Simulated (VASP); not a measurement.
## Born-charge calculation of ZnO (part 1 of 2)

ZnO (P6₃mc, 4 atoms in the cell), computed with Kohn-Sham DFT of a periodic cell, PBE, VASP PAW PBE potentials, recommended, no spin polarisation (VASP 6.6.1).

The structure derives from an entry of the Crystallography Open Database.

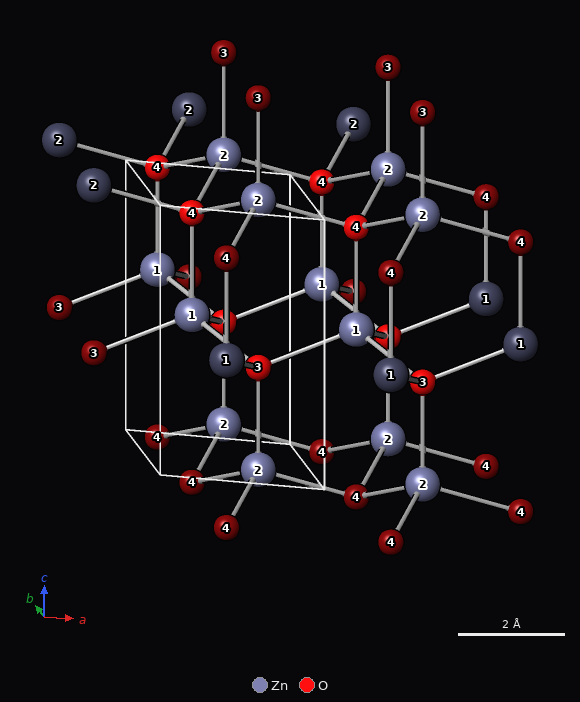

The structure (ball-and-stick view of the cell of the calculation, repeated 2 × 2 × 1, seen slightly off an axis; neighbours outside the cell are drawn fainter; atoms are numbered from 1 in the order of the input). An atom can appear more than once, as a periodic image. Near neighbours in the periodic cell (some may lie outside the picture): Zn has 4 O at 2.00 to 2.01 Å; O has 4 Zn at 2.00 to 2.01 Å.

### INCAR
```
SYSTEM = ZnO
  PREC = Accurate
  ENCUT = 520
  EDIFF = 1E-8
  ISMEAR = 0
  SIGMA = 0.02
  LREAL = .False.
  LASPH = .True.
  NELM = 80
  ALGO = Fast
  ISIF = 2
  LWAVE = .False.
  LCHARG = .False.
  GGA = PE
  LEPSILON = .True.
  IBRION = 8
  NSW = 1
  KPAR = 4
```

### KPOINTS
```
Automatic mesh
0
Gamma
  15 15 8
  0 0 0
```

### POSCAR
```
ZnO                                     
1.0
    3.2869410969      0.0000000000      0.0000000000
   -1.6434705485      2.8465744879      0.0000000000
    0.0000000000      0.0000000000      5.3045224376
  Zn              O             
     2     2
Direct
     0.3333333300000021    0.6666666699999979    0.4999386621759569
     0.6666666699999979    0.3333333300000021    0.9999386621759569
     0.6666666699999979    0.3333333300000021    0.3790713378240440
     0.3333333300000021    0.6666666699999979    0.8790713378240440
```

Launch command:
```bash
cat potpaw_PBE.64/Zn/POTCAR potpaw_PBE.64/O/POTCAR > POTCAR
mpirun -np 4 vasp_std > vasp.out
```

### OSZICAR
```
N       E                     dE             d eps       ncg     rms          rms(c)
DAV:   1     0.288286651464E+03    0.28829E+03   -0.18891E+04  5956   0.236E+03
DAV:   2     0.983865626110E+01   -0.27845E+03   -0.26757E+03  6378   0.439E+02
DAV:   3    -0.205155733265E+02   -0.30354E+02   -0.30137E+02  6978   0.154E+02
DAV:   4    -0.211032446973E+02   -0.58767E+00   -0.58695E+00  6486   0.230E+01
DAV:   5    -0.211077464166E+02   -0.45017E-02   -0.45015E-02  6906   0.193E+00    0.139E+01
RMM:   6    -0.178583872039E+02    0.32494E+01   -0.12322E+01  5940   0.222E+01    0.103E+01
RMM:   7    -0.178905144958E+02   -0.32127E-01   -0.16286E+00  5942   0.121E+01    0.404E+00
RMM:   8    -0.178626090538E+02    0.27905E-01   -0.22645E-01  5940   0.379E+00    0.254E+00
RMM:   9    -0.178632514448E+02   -0.64239E-03   -0.80677E-02  5942   0.310E+00    0.363E-01
RMM:  10    -0.178616433708E+02    0.16081E-02   -0.30305E-02  5984   0.990E-01    0.126E-01
[... 151 further cycles ...]
RMM:   3    -0.376619702506E+00   -0.11880E-02   -0.15705E-03 12855   0.287E-01    0.135E-01
RMM:   4    -0.377851192096E+00   -0.12315E-02   -0.44227E-04 12240   0.138E-01    0.317E-02
RMM:   5    -0.378007561301E+00   -0.15637E-03   -0.29469E-05 14139   0.384E-02    0.906E-03
RMM:   6    -0.377878898781E+00    0.12866E-03   -0.12023E-05 13271   0.214E-02    0.242E-03
RMM:   7    -0.377914660774E+00   -0.35762E-04   -0.81574E-07 12258   0.730E-03    0.750E-04
RMM:   8    -0.377917585817E+00   -0.29250E-05    0.10383E-07 14323   0.208E-03    0.443E-04
RMM:   9    -0.377914483129E+00    0.31027E-05    0.16626E-07 14113   0.725E-04    0.110E-04
RMM:  10    -0.377914800942E+00   -0.31781E-06    0.95678E-09 13575   0.207E-04    0.301E-05
RMM:  11    -0.377914884360E+00   -0.83418E-07    0.76871E-08 13432   0.167E-04    0.166E-05
RMM:  12    -0.377914890967E+00   -0.66072E-08    0.13509E-08 14892   0.125E-04    0.543E-06
 Linear response finished
```

### Parts of OUTCAR
```
SYSTEM = ZnO
   PREC = Accurate
   ENCUT = 520
   EDIFF = 1E-8
   ISMEAR = 0
   LREAL = .False.
   LASPH = .True.
   NELM = 80
   ISIF = 2
   GGA = PE
   LEPSILON = .True.
   IBRION = 8
   NSW = 1

 ion  position               nearest neighbor table
   1  0.333  0.667  0.500-   3 2.00   3 2.00   3 2.00   4 2.01
   2  0.667  0.333  1.000-   4 2.00   4 2.00   4 2.00   3 2.01
   3  0.667  0.333  0.379-   1 2.00   1 2.00   1 2.00   2 2.01
   4  0.333  0.667  0.879-   2 2.00   2 2.00   2 2.00   1 2.01

  LATTYP: Found a hexagonal cell.
 ALAT       =     3.2869410969
 C/A-ratio  =     1.6138173095

  Lattice vectors:

 A1 = (   3.2869410969,   0.0000000000,   0.0000000000)
 A2 = (  -1.6434705485,   2.8465744879,   0.0000000000)
 A3 = (   0.0000000000,   0.0000000000,   5.3045224376)

Analysis of symmetry for initial positions (statically):
=====================================================================
 Subroutine PRICEL returns:
 Original cell was already a primitive cell.

 Routine SETGRP: Setting up the symmetry group for a
 hexagonal supercell.

 Subroutine GETGRP returns: Found 12 space group operations
 (whereof  6 operations were pure point group operations)
 out of a pool of 24 trial point group operations.

The static configuration has the point symmetry C_3v.
 The point group associated with its full space group is C_6v.

Analysis of symmetry for dynamics (positions and initial velocities):
=====================================================================
 Subroutine PRICEL returns:
 Original cell was already a primitive cell.

 Routine SETGRP: Setting up the symmetry group for a
 hexagonal supercell.

 Subroutine GETGRP returns: Found 12 space group operations
 (whereof  6 operations were pure point group operations)
 out of a pool of 24 trial point group operations.

The dynamic configuration has the point symmetry C_3v.
 The point group associated with its full space group is C_6v.

 Subroutine INISYM returns: Found 12 space group operations
 (whereof  6 operations are pure point group operations),
 and found     1 'primitive' translations

----------------------------------------------------------------------------------------

                                     Primitive cell

  volume of cell :      49.6319

  direct lattice vectors                    reciprocal lattice vectors
     3.286941097  0.000000000  0.000000000     0.304234232  0.175649716  0.000000000
    -1.643470549  2.846574488  0.000000000     0.000000000  0.351299432  0.000000000
     0.000000000  0.000000000  5.304522438     0.000000000  0.000000000  0.188518384

  length of vectors
     3.286941097  3.286941095  5.304522438     0.351299431  0.351299432  0.188518384

  position of ions in fractional coordinates (direct lattice)
     0.333333330  0.666666670  0.499938662
     0.666666670  0.333333330  0.999938662
     0.666666670  0.333333330  0.379071338
     0.333333330  0.666666670  0.879071338

  ion indices of the primitive-cell ions
   primitive index   ion index
                 1           1
                 2           2
                 3           3
                 4           4

----------------------------------------------------------------------------------------

 KPOINTS: Automatic mesh

Automatic generation of k-mesh.
 Grid dimensions read from file:
 generate k-points for:   15   15    8

 Generating k-lattice:

  Cartesian coordinates                     Fractional coordinates (reciprocal lattice)
     0.020282282  0.011709981  0.000000000     0.066666667  0.000000000  0.000000000
     0.000000000  0.023419962  0.000000000     0.000000000  0.066666667  0.000000000
     0.000000000  0.000000000  0.023564798     0.000000000  0.000000000  0.125000000

  Length of vectors
     0.023419962  0.023419962  0.023564798

  Shift w.r.t. Gamma in fractional coordinates (k-lattice)
     0.000000000  0.000000000  0.000000000

 Subroutine IBZKPT returns following result:
 ===========================================

 Found    135 irreducible k-points:

 Following reciprocal coordinates:
            Coordinates               Weight
  0.000000  0.000000  0.000000      1.000000
  0.066667  0.000000  0.000000      6.000000
  0.133333 -0.000000  0.000000      6.000000
  0.200000 -0.000000  0.000000      6.000000
  0.266667 -0.000000  0.000000      6.000000
  0.333333  0.000000  0.000000      6.000000
  0.400000 -0.000000  0.000000      6.000000
  0.466667 -0.000000  0.000000      6.000000
  0.066667  0.066667  0.000000      6.000000
  0.133333  0.066667  0.000000     12.000000
  0.200000  0.066667  0.000000     12.000000
  0.266667  0.066667  0.000000     12.000000
  0.333333  0.066667  0.000000     12.000000
  0.400000  0.066667  0.000000     12.000000
  0.466667  0.066667  0.000000      6.000000
  0.133333  0.133333  0.000000      6.000000
  0.200000  0.133333  0.000000     12.000000
  0.266667  0.133333  0.000000     12.000000
  0.333333  0.133333  0.000000     12.000000
  0.400000  0.133333  0.000000     12.000000
  0.200000  0.200000  0.000000      6.000000
  0.266667  0.200000  0.000000     12.000000
  0.333333  0.200000  0.000000     12.000000
  0.400000  0.200000  0.000000      6.000000
 [... further k-points ...]
   k-points           NKPTS =    135   k-points in BZ     NKDIM =    135   number of bands    NBANDS=     22
   number of dos      NEDOS =    301   number of ions     NIONS =      4
   total plane-waves  NPLWV =  23040
   dimension x,y,z NGX =    24 NGY =   24 NGZ =   40
   dimension x,y,z NGXF=    48 NGYF=   48 NGZF=   80
   ions per type =               2   2
   NGX,Y,Z   is equivalent  to a cutoff of  12.14, 12.14, 12.54 a.u.
   NGXF,Y,Z  is equivalent  to a cutoff of  24.28, 24.28, 25.07 a.u.
 SYSTEM =  ZnO
   PREC   = accura    normal or accurate (medium, high low for compatibility)
   ISTART =      0    job   : 0-new  1-cont  2-samecut
   ICHARG =      2    charge: 1-file 2-atom 10-const
   ISPIN  =      1    spin polarized calculation?
   LNONCOLLINEAR =      F non collinear calculations
   LSORBIT =      F    spin-orbit coupling
   LASPH  =      T    aspherical Exc in radial PAW
   ENCUT  =  520.0 eV  38.22 Ry    6.18 a.u.   6.11  6.11  9.86*2*pi/ulx,y,z
   NELM   =     80;   NELMIN=  2; NELMDL= -5     # of ELM steps
   EDIFF  = 0.1E-07   stopping-criterion for ELM
   LREAL  =      F    real-space projection
   EDIFFG = 0.1E-06   stopping-criterion for IOM
   NSW    =      1    number of steps for IOM
   IBRION =      8    ionic relax: 0-MD 1-quasi-New 2-CG
   NFREE  =      0    steps in history (QN), initial steepest desc. (CG)
   ISIF   =      2    stress and relaxation
   ISYM   =      2    0-nonsym 1-usesym 2-fastsym
   POTIM  = 0.5000    time-step for ionic-motion
   TEBEG  =    0.0;   TEEND  =   0.0 temperature during run
   PSTRESS=    0.0 pullay stress
   NELECT =      36.0000    total number of electrons
   NUPDOWN=      -1.0000    fix difference up-down
   EMIN   =  10.00;   EMAX   =-10.00  energy-range for DOS
   EFERMI =   0.00;   METHOD = LEGACY
   ISMEAR =     0;   SIGMA  =   0.02  broadening in eV -4-tet -1-fermi 0-gaus
   EFERMI_NEDOS =   21; number of points for ismear=-14 and -15
   IALGO  =     68    algorithm
   IMIX   =      4    mixing-type and parameters
     AMIX     =   0.40;   BMIX     =  1.00
     AMIX_MAG =   1.60;   BMIX_MAG =  1.00
  volume/ion in A,a.u.               =      12.41        83.73
  Fermi-wavevector in a.u.,A,eV,Ry     =   1.470919  2.779634 29.437600  2.163603
  Thomas-Fermi vector in A             =   2.586118
   LORBIT       =      0    0 simple, 1 ext, 2 COOP (PROOUT), +10 PAW based schemes
   GGA     = PE    functional components
   LHFCALC =     F    Hartree Fock is set to
   AEXX    =    0.0000 exact exchange contribution
   IVDW    =     0    specifies the selected vdW correction
   LEPSILON=     T    determine dielectric tensor
   LRPA    =     F    only Hartree local field effects (RPA)
 non-spin polarized calculation
 RMM-DIIS sequential band-by-band and
 Gauss-broadening in eV      SIGMA  =   0.02
  energy-cutoff  :      520.00
  volume of cell :       49.63
 maximum number of plane-waves:      1362
   NGX = 13   NGY = 13   NGZ = 19

--------------------------------------- Ionic step        1  -------------------------------------------

 number of electron      36.0000037 magnetization

 E-fermi :   0.9962     XC(G=0): -10.6906     alpha+bet : -7.5795

 val. band max:        0.8372515144   @ k =   0.0000   0.0000   0.0000
 cond. band min:       1.5554743865   @ k =   0.0000   0.0000   0.0000
 fundamental gap:      0.7182228720
 Fermi energy:         0.9962150063

 k-point     1 :       0.0000    0.0000    0.0000
  band No.  band energies     occupation
      1     -16.9300      2.00000
      2     -16.2721      2.00000
      3      -4.6708      2.00000
      4      -4.6708      2.00000
      5      -4.6315      2.00000
      6      -4.4958      2.00000
      7      -4.4908      2.00000
      8      -4.4908      2.00000
      9      -3.6074      2.00000
     10      -3.6074      2.00000
     11      -3.4164      2.00000
     12      -3.4164      2.00000
     13      -3.1519      2.00000
     14       0.0918      2.00000
     15       0.0918      2.00000
     16       0.7609      2.00000
     17       0.8372      2.00000
     18       0.8373      2.00000
     19       1.5555      0.00000
     20       5.9047      0.00000
     21       8.8882      0.00000
     22      13.5301      0.00000

 k-point     2 :       0.0667    0.0000    0.0000
  band No.  band energies     occupation
      1     -16.9073      2.00000
      2     -16.2619      2.00000
      3      -4.6969      2.00000
      4      -4.6572      2.00000
      5      -4.6148      2.00000
      6      -4.4964      2.00000
      7      -4.4719      2.00000
      8      -4.4601      2.00000
      9      -3.6168      2.00000
     10      -3.6090      2.00000
     11      -3.4144      2.00000
     12      -3.3959      2.00000
     13      -3.1571      2.00000
     14      -0.0698      2.00000
     15       0.0344      2.00000
     16       0.4758      2.00000
     17       0.7341      2.00000
     18       0.8069      2.00000
     19       1.9709      0.00000
     20       6.0910      0.00000
     21       8.8897      0.00000
     22      13.0395      0.00000

 k-point     3 :       0.1333   -0.0000    0.0000
  band No.  band energies     occupation
      1     -16.8417      2.00000
      2     -16.2334      2.00000
      3      -4.7599      2.00000
      4      -4.6197      2.00000
      5      -4.5825      2.00000
      6      -4.4980      2.00000
      7      -4.4165      2.00000
      8      -4.3601      2.00000
      9      -3.6432      2.00000
     10      -3.6102      2.00000
     11      -3.4091      2.00000
     12      -3.3331      2.00000
     13      -3.1724      2.00000
     14      -0.5139      2.00000
     15      -0.1270      2.00000
     16      -0.0313      2.00000
     17       0.6492      2.00000
     18       0.7191      2.00000
     19       2.6568      0.00000
     20       6.5778      0.00000
     21       8.8935      0.00000
     22      12.0359      0.00000

 k-point     4 :       0.2000   -0.0000    0.0000
  band No.  band energies     occupation
      1     -16.7415      2.00000
      2     -16.1932      2.00000
      3      -4.8371      2.00000
      4      -4.5688      2.00000
      5      -4.5677      2.00000
      6      -4.4626      2.00000
      7      -4.3294      2.00000
      8      -4.2075      2.00000
      9      -3.6807      2.00000
     10      -3.6030      2.00000
     11      -3.4025      2.00000
     12      -3.2306      2.00000
     13      -3.1907      2.00000
     14      -1.1076      2.00000
     15      -0.5104      2.00000
     16      -0.3643      2.00000
     17       0.5059      2.00000
     18       0.5850      2.00000
     19       3.4098      0.00000
     20       7.2050      0.00000
     21       8.8928      0.00000
     22      11.0185      0.00000

 k-point     5 :       0.2667   -0.0000    0.0000
  band No.  band energies     occupation
      1     -16.6196      2.00000
      2     -16.1507      2.00000
      3      -4.8993      2.00000
      4      -4.5815      2.00000
      5      -4.5148      2.00000
      6      -4.3790      2.00000
      7      -4.2193      2.00000
      8      -4.0429      2.00000
      9      -3.7115      2.00000
     10      -3.5794      2.00000
     11      -3.3952      2.00000
     12      -3.2219      2.00000
     13      -3.0755      2.00000
     14      -1.7141      2.00000
     15      -0.9686      2.00000
     16      -0.6405      2.00000
     17       0.3058      2.00000
     18       0.4247      2.00000
     19       4.1945      0.00000
     20       7.7893      0.00000
     21       8.8613      0.00000
     22      10.1364      0.00000

 [... the levels of 18 k-points are left out ...]

 k-point    24 :       0.4000    0.2000    0.0000
  band No.  band energies     occupation
      1     -16.2351      2.00000
      2     -16.1083      2.00000
      3      -4.7328      2.00000
      4      -4.4383      2.00000
      5      -4.2592      2.00000
      6      -4.1876      2.00000
      7      -3.9419      2.00000
      8      -3.8569      2.00000
      9      -3.6109      2.00000
     10      -3.5424      2.00000
     11      -3.3515      2.00000
     12      -3.3340      2.00000
     13      -2.7720      2.00000
     14      -2.4858      2.00000
     15      -2.3253      2.00000
     16      -1.3827      2.00000
     17      -0.7016      2.00000
     18      -0.4178      2.00000
     19       7.3230      0.00000
     20       8.3310      0.00000
     21       8.4518      0.00000
     22       9.0994      0.00000

 [... further k-points ...]
```

The VASP run behind this (4 atoms in its input) took 8.3 min on 4 MPI ranks of Intel Xeon 6975P-C (Granite Rapids). The host was shared, so the time is rough.
